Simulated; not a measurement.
# Band structure of ZrSe₂

ZrSe₂, trigonal, space group P3̄m1 (No. 164), with a = 3.766 Å and c = 6.192 Å. The plot shows bands calculated with the PBEsol functional (a plane-wave cutoff of 420 eV and 12 × 12 × 6 k-points). Dots are the computed points. Zero is the top of the valence band.

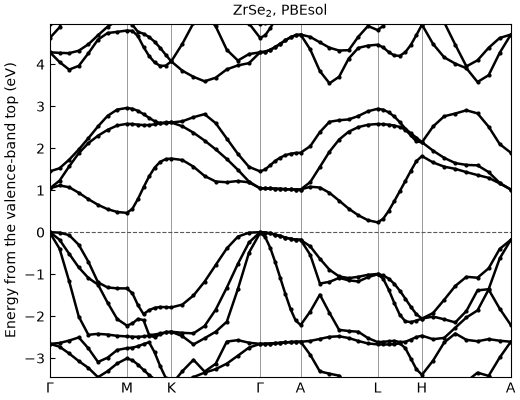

## Exercises

1. Where on the path is the highest filled state?
2. Where does the lowest empty state lie?
3. Is the gap on this path direct, and how large is it?

## Answers

1. At Γ.
2. At L.
3. Indirect, 0.23 eV; the smallest vertical gap is 1.05 eV.

Gaps from PBEsol tend to fall short of measured ones, often by a third or more. Spin–orbit coupling isn't included.

Wall times of the underlying runs (PBEsol, ZrSe2, 3 atoms, k-mesh 12×12×6, cutoff 420 eV), all on 4 threads of Arm Neoverse V2, shared host:

| run | dense mesh | wall time |
| --- | --- | --- |
| SCF | – | 3.4 s |
| SCF, dense-mesh levels and bands, from a saved state | 12×12×6 | 4.7 s |
